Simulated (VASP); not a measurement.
# Which band structure is which?

SnO and PbO in one structure type (P4/nmm), both computed with PBEsol in VASP. They differ in one element alone, Sn and Pb, which stand in one column of the periodic table. Each panel has its zero at its own valence-band top.

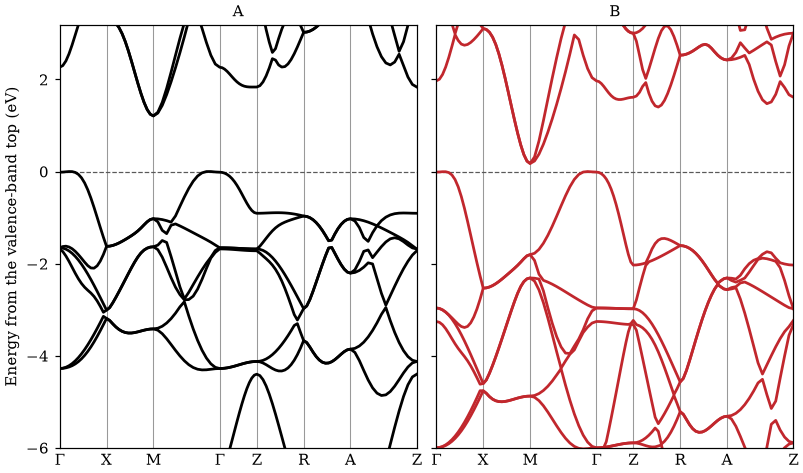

**Which panel shows which compound? The gap rises down the column in these runs.**

A is PbO and B is SnO.

```
compound  a (Å)  gap on the path (eV)      kind                                     valence top  conduction bottom
     SnO   3.85                  0.17  indirect  between Γ and M (about 13 % of the way from Γ)                  M
     PbO   3.99                  1.21  indirect  between Γ and X (about 20 % of the way from Γ)                  M
```

Both gaps are indirect on this path. Spin–orbit coupling is left out, which matters most for the heaviest of them.

Wall times of the underlying runs (VASP, SCF and bands, PBEsol, 4 atoms, cutoff 520 eV), on shared hosts:

| formula | k-mesh | hardware | wall time |
| --- | --- | --- | --- |
| SnO | 8×8×6 | 4 MPI ranks of AMD EPYC 9R14 (Zen 4) | 59 s |
| PbO | 6×6×5 | 4 MPI ranks of Intel Xeon 6975P-C (Granite Rapids) | 48 s |
